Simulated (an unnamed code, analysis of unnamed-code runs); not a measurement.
# Charge state +1 of V_S (site 2) in Li9S3N (Pm-3m), part 2 of 2

Wanted: the geometry of V_S (site 2) at charge +1 in Li9S3N (Pm-3m), and the states that it brings. We take a cell of 52 host atoms with 1 S taken out.

unnamed code; plane-wave PAW DFT, PBEsol; relaxation and single points of a defect supercell at fixed charge in a uniform background.

So far: The structure; Relaxing the atoms, PBEsol.

## (3) Single point

Level of this step: plane-wave PAW DFT, PBEsol; single point of a charged defect supercell on the structure relaxed with PBEsol (unnamed code).

This run also reports how far each state near the gap is spread, and the spin density at the nuclei.

qp1_M1.point/input.yaml

```yaml
crystal:
  checkpoint: "../qp1_M1.relax_smeared.run"
  host: checkpoint
total_charge: 1
basis:
  ecutwfc: 420
  xc_grid: 2
hamiltonian:
  xc: pbesol
kpoints:
  mp_grid: { grid: [1, 1, 1] }
magnetization:
  spin_polarized: true
  initial_magnetization: 1
  spin_locking: { lock_magnetization: hard }
scf:
  occupations: { method: fermi_dirac, width: 0.01 }
  max_iter: 80
output:
  forces: true
  eigenvalues: true
  charged_corrections:
    epsilon: 4.54
    static_epsilon: 11.18
    defect_position: [0.25, 0.25, 0.5]
  eigenstates: { localisation: true }
  populations: true
  efg: {}
  band_densities: [{ bands: [v1, v1] }, { bands: [c1, c1] }]
  write_density: true
  write_potential: true
  volumetric_format: npy
  elf: true
checkpoint:
  read: "../qp1_M1.relax_smeared.run"
  write: "../qp1_M1.point.run"
  compress: false
  write_wavefunctions: false
  write_every: 100000
```

Command:

```
$ dft run input.yaml --threads 4 --pin off --max-ram 7536MiB --backend cpu --events-out ev --progress --plain --runs-dir out
```

Numbers of over 12 decimals in the logs are rounded to 6 here.

The log of the run:

```text
[...]
crystal.checkpoint: the structure is that of <dir>, a `relax` run, at its step 4: its result, under pbesol at a charge of 1 e; 51 atoms read, 0 with a starting moment; crystal.structure_sha256 for this input is
[...]
Crystal: 51 atoms, lattice volume = 649.201 Å³
Basis set: ecut = 420 eV, 12695 PW (Γ), exchange–correlation on 128×128×128 points (8 copies of the dense FFT grid, shifted against one another)
Bands: 148, of which v1, the nominal top of the filled ones, is band 97 counted from 1 (96 counted from 0)
Symmetry: 1 space group operations
[...]
k-points: 1
[...]
Stability of the state it starts from, as read at its close in the collinear treatment: not read negative (Ritz values of 1 − χ₀K, real part plus size of imaginary part, from 1.1 to 2.0, by its mixing steps under no symmetry); [...]
Starting moments: Σ|m| = 1 μB on 51 of 51 sites; this step starts from the density that it was given
[...]
SCF iter   1: F=—  HF=-18610.740177 eV  |F-HF|=—  |Δ(HF+E_count)|=         —  Δρ=5.87e-7 (↑4.92e-7 ↓5.87e-7)  dr2=9.25e-9  dr2_m=7.54e-11  M=1.000 μB ∫|m|=1.111 μB  β_m=0.30  ethr=1.52e-11  ⟨swp⟩=4.5  Hψ=700  notcnv=0
[...]
SCF iter   2: F=-18610.740177 eV  HF=-18610.740177 eV  |F-HF|=1.38e-9  |Δ(HF+E_count)|=   1.14e-9  Δρ=4.34e-7 (↑3.52e-7 ↓4.34e-7)  dr2=4.69e-9  dr2_m=4.84e-11  M=1.000 μB ∫|m|=1.111 μB  ethr=4.79e-12  ⟨swp⟩=5.0  Hψ=978  notcnv=0
SCF 1 converged in 2 iterations: F = -18610.740177 eV  dr2 = 4.69e-9
[...]
SCF converged after 2 iterations
[...]
Magnetization: 1.0000 μB (97.0000 up, 96.0000 down)
Absolute magnetization: 1.1109 μB (∫|ρ↑−ρ↓|, with the PAW one-centre terms)
[...]
Per-site moments (μB) at R_I (Å): [(0.00866944, 0.830664), (0.00074183, 0.851078), (0.000742298, 0.851163), [... 48 left out ...]
Free energy (F): -18610.740177 eV
[...]
Internal energy: -18610.740177 eV  (E = F + TS)
E sigma→0 (E₀):  -18610.740177 eV
Fermi energy:    4.416997 (↑ 4.941162, ↓ 4.127050) eV
[...]
--- Forces (eV/Å), atoms counted from 1 ---
  atom   1  Li    -0.00033694     0.00020998    -0.00029845
  atom   2  Li    -0.00022522    -0.00035270     0.00049117
  [... 2 atoms left out ...]
  atom   5  Li     0.00046137     0.00028482     0.00034754
  [... 3 atoms left out ...]
  atom   9  Li     0.00005088    -0.00004303    -0.00064233
  [... 5 atoms left out ...]
  atom  15  Li     0.00005173    -0.00014872     0.00047180
  [... 2 atoms left out ...]
  atom  18  Li    -0.00016893     0.00015506     0.00049064
  [... 5 atoms left out ...]
  atom  24  Li    -0.00017416    -0.00022932     0.00016413
  atom  25  Li    -0.00007768    -0.00013110    -0.00212954
  [... 2 atoms left out ...]
  atom  28  Li    -0.00004790     0.00037925     0.00213433
  atom  29  Li     0.00012432    -0.00023753    -0.00032257
  [... 3 atoms left out ...]
  atom  33  Li     0.00001159     0.00004753    -0.00059713
  [... 18 atoms left out ...]
  max |Σ_I F_I| component: 2.63e-6 eV/Å
--- PAW observables at the nuclei: V_zz in 10²¹ V/m², potentials from the cell's mean, atoms counted from 1 ---
  atom   1  Li V_zz =    -0.346777   η = 0.4673   by run symmetry: allowed
            electrostatic potential = -165.687569 V   contact ρ = 93.125642 e/Å³   contact ρ_s (e/Å³): all electrons +0.038510, valence +0.036577
  [... 6 lines on atoms farther from the defect left out ...]
  atom   5  Li V_zz =    -0.346824   η = 0.4673   by run symmetry: allowed
[...]
atom   9  Li V_zz =    -0.346675   η = 0.4665   by run symmetry: allowed
[...]
atom  15  Li V_zz =    -0.346657   η = 0.4669   by run symmetry: allowed
[...]
atom  18  Li V_zz =    -0.346701   η = 0.4668   by run symmetry: allowed
[...]
atom  24  Li V_zz =    -0.346743   η = 0.4675   by run symmetry: allowed
[...]
atom  25  Li V_zz =    +0.012253   η = 0.0024   by run symmetry: allowed
[...]
atom  28  Li V_zz =    +0.012339   η = 0.0034   by run symmetry: allowed
[...]
atom  29  Li V_zz =    -0.346756   η = 0.4671   by run symmetry: allowed
[...]
atom  33  Li V_zz =    -0.346631   η = 0.4667   by run symmetry: allowed
[...]
--- Charged-cell corrections in eV (Makov–Payne, q = +1.000 e, ε = 4.540 of the electrons, 11.180 with the ions) ---
[...]
E_corr1          = +0.529021  (monopole, q²α_M/2εL)
  F Makov-Payne    = n/a  (the rows are of the electrons' constant alone; dft place-levels tells what screens the charge)
[...]
--- Band table (eV) ---
[...]
--- Löwdin populations: 51 sites ---
  site symbol       q [e]    m [muB]
     0     Li      2.3803     0.0543
     1     Li      2.3635     0.0012
  [... 2 atoms left out ...]
     4     Li      2.3803     0.0543
  [... 3 atoms left out ...]
     8     Li      2.3804     0.0546
  [... 5 atoms left out ...]
    14     Li      2.3804     0.0545
  [... 2 atoms left out ...]
    17     Li      2.3804     0.0545
  [... 5 atoms left out ...]
    23     Li      2.3803     0.0543
    24     Li      2.3697     0.0349
  [... 2 atoms left out ...]
    27     Li      2.3697     0.0349
    28     Li      2.3803     0.0544
  [... 3 atoms left out ...]
    32     Li      2.3804     0.0546
  [... 18 atoms left out ...]
  spilling = 0.017330 (of n_electrons = 193.000000)
--- Band densities, each state counted as filled ---
  window                                       electrons  max residual (eV)  cut levels
  bands: [v1, v1]                    1.000000 + 1.000000             4.1e-5           0
  bands: [c1, c1]                    1.000000 + 1.000000             6.8e-6           0
```

Run time: 8 s. Hardware: 4 threads of Intel Xeon Platinum 8488C (Sapphire Rapids), shared host; peak memory 0.94 GiB.

From eigenstates.tsv, first k-point; energies on the run's zero. The participation number counts the atoms that a state is spread over, of 51; bands count from 0.

| spin | band | energy (eV) | occupation | participation | largest share on | share |
| --- | --- | --- | --- | --- | --- | --- |
| down | 90 | 3.099 | 1.00 | 6.2 | N48 | 0.28 |
| down | 91 | 3.159 | 1.00 | 11.9 | N48 | 0.14 |
| down | 92 | 3.164 | 1.00 | 11.8 | N48 | 0.14 |
| down | 93 | 3.327 | 1.00 | 12.5 | N48 | 0.14 |
| down | 94 | 3.377 | 1.00 | 11.9 | N49 | 0.17 |
| down | 95 | 3.377 | 1.00 | 11.9 | N48 | 0.17 |
| down | 96 | 4.870 | 0.00 | 21.4 | Li9 | 0.07 |
| down | 97 | 5.989 | 0.00 | 42.6 | Li4 | 0.03 |
| down | 98 | 6.189 | 0.00 | 44.4 | Li1 | 0.03 |
| down | 99 | 6.579 | 0.00 | 37.6 | Li26 | 0.07 |
| down | 100 | 7.626 | 0.00 | 37.0 | Li25 | 0.06 |
| up | 91 | 3.151 | 1.00 | 12.5 | N48 | 0.14 |
| up | 92 | 3.160 | 1.00 | 11.9 | N48 | 0.14 |
| up | 93 | 3.323 | 1.00 | 12.5 | N48 | 0.14 |
| up | 94 | 3.376 | 1.00 | 11.9 | N49 | 0.17 |
| up | 95 | 3.376 | 1.00 | 11.9 | N48 | 0.17 |
| up | 96 | 3.964 | 1.00 | 17.8 | Li9 | 0.08 |
| up | 97 | 5.918 | 0.00 | 42.7 | Li4 | 0.03 |
| up | 98 | 6.011 | 0.00 | 45.1 | Li1 | 0.03 |
| up | 99 | 6.511 | 0.00 | 35.7 | Li26 | 0.07 |
| up | 100 | 7.071 | 0.00 | 14.6 | Li25 | 0.14 |
| up | 101 | 7.215 | 0.00 | 17.3 | Li1 | 0.09 |

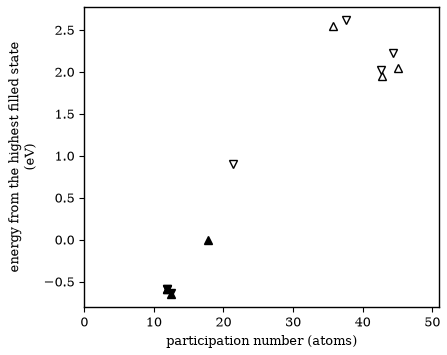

States next to the filling edge at the first k-point: energy against spread. Filled marks are occupied, open marks empty; triangles up and down are the spins.

Under PBEsol at the zone centre alone, the highest filled state is spin up, spread over 18 of 51 atoms, and the lowest empty one, 0.91 eV above it, is spin down, spread over 21 of 51 atoms.

Valence electrons by atom (Löwdin), nearest atoms first, with the excess over far atoms of the same element, which can also hold differences between inequivalent host sites (the log counts sites from 0):

| atom | distance from the centre (Å) | electrons | excess |
| --- | --- | --- | --- |
| Li15 | 2.59 | 2.380 | 0.018 |
| Li29 | 2.59 | 2.380 | 0.017 |
| Li24 | 2.59 | 2.380 | 0.017 |
| Li9 | 2.59 | 2.380 | 0.018 |
| Li5 | 2.59 | 2.380 | 0.017 |
| Li33 | 2.59 | 2.380 | 0.018 |
| Li18 | 2.60 | 2.380 | 0.018 |
| Li1 | 2.60 | 2.380 | 0.017 |

The atoms' spheres hold 0.11 of the 1 μB, none over 0.02 μB.

Contact couplings A = (2/3) μ0 ge μB gN μN ρs / (2S h), for each element's most abundant magnetic isotope:

| atom | isotope | distance from the centre (Å) | contact spin density (e/Å³) | A (MHz) |
| --- | --- | --- | --- | --- |
| S37 | 33S | 5.45 | 0.365 | 18.6 |
| S38 | 33S | 5.45 | 0.365 | 18.6 |
| Li26 | 7Li | 6.09 | 0.0398 | 10.2 |
| Li27 | 7Li | 6.10 | 0.0398 | 10.2 |
| Li9 | 7Li | 2.59 | 0.0387 | 10.0 |
| Li33 | 7Li | 2.59 | 0.0387 | 10.0 |
| Li15 | 7Li | 2.59 | 0.0386 | 9.9 |
| Li18 | 7Li | 2.60 | 0.0386 | 9.9 |
| Li29 | 7Li | 2.59 | 0.0385 | 9.9 |
| Li1 | 7Li | 2.60 | 0.0385 | 9.9 |

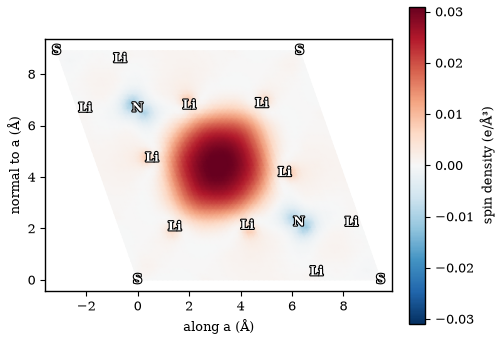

Spin density in the ab plane at fractional z = 0.500, through the centre, with atoms of Li and S and N within 0.45 Å of it.

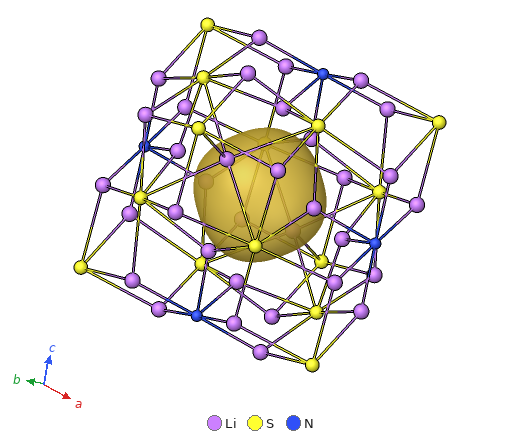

Surface of spin density = 0.012 e/Å³, which holds about 50 % of the integral of its size. Atoms within 5.5 Å of the centre are drawn.

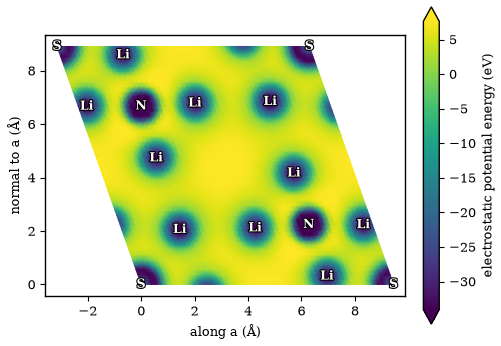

Electrostatic potential energy in the ab plane at fractional z = 0.500, through the centre, with atoms of Li and S and N within 0.45 Å of it. With pseudopotentials it is smooth inside the atoms' cores, unlike the true potential.

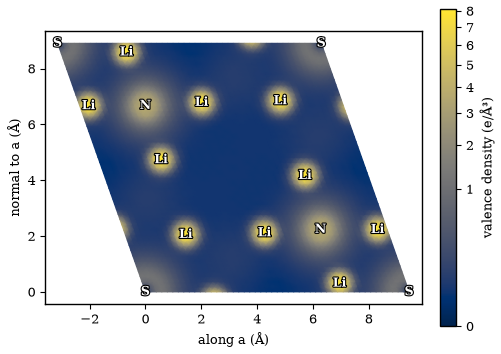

Valence density in the ab plane at fractional z = 0.500, through the centre, with atoms of Li and S and N within 0.45 Å of it. It is the smooth field of the valence electrons, not physical close to the nuclei. The colour scale is stretched toward low values.

From the caveats of place-levels on the PBEsol run of this state at the zone centre alone, each cut to its opening words:

- charge +1 (1 μB): it parts from the run at its places by a charge that spreads by about 1.4 Å along one vector (1.3 Å or more is wide), by its potential at epsilon 4.54, taken [...]
- charge +1 (1 μB): its only k-point is the zone centre, where a defect's energies can be off by tenths of an eV or more
- charge +1 (1 μB): its alignment with the host at atomic sites is doubtful: the mean over the far sites moves by +0.0607 eV from their farther parts to their nearer, more than [...]

## (4) Outcome

* charge: +1
* total moment: 1.00 μB, locked in the input
* energy gained in the first finished relaxation of this state as set up: 0.58 eV, from the randomly displaced start
* largest displacement from the ideal sites: 0.21 Å
* atoms nearest to the centre: Li 2.59, Li 2.59, Li 2.59, Li 2.59, Li 2.59, Li 2.59, Li 2.60, Li 2.60 Å
* highest filled state at the first k-point: spin up, spread over 18 of 51 atoms
* lowest empty state at the first k-point: 0.91 eV above it, spin down, spread over 21 of 51 atoms

In words: At charge +1 the cell relaxes by 0.58 eV from its start (a figure that depends in part on that start) in its first finished relaxation; after the last one (PBEsol) atoms stand up to 0.21 Å from the ideal sites; at the first k-point the highest filled state is spread over 18 of 51 atoms and the lowest empty one lies 0.91 eV above it. place-levels (PBEsol) holds charge +1 at 1 μB, and puts (+1/0) at 0.94 eV above the valence top, with a gap of 2.37 eV. The energy fell by 0.579 eV from the randomly displaced start; against the sites as typed, Li25 ends farthest off, by 0.21 Å, once the mean shift is taken out. Against a neutral run at the same places, place-levels reads the difference in charge as wide (1.37 Å where it is widest against the cell, wide from 1.34 Å); the carrier so read can be that of either run. Under PBEsol the spin or a carrier reads as spread out; as far as it is, those hyperfine couplings shrink as the cell grows and aren't those of a centre alone. Limits: sampling at the zone centre alone can move energies of charged and open-shell states by tenths of an eV or more in cells of this size; PBEsol makes the gap too small and tends to spread out bound carriers.

[Logs are printed without paths, hosts, clocks, repeated set-up lines and the standing remarks that a program may print on its own settings, such as how far it seeks lower states.]

[Hosts, paths, dates, database ids (printed as entryN), source tags and the programs' standing remarks are cut or masked in the printed files.]

[A defect's name tells the site on which it was built; relaxed atoms can leave that site.]

[For some hosts the program warned that the k-mesh of the response run may be too coarse for force constants and the static dielectric constant; such warnings are not shown here.]
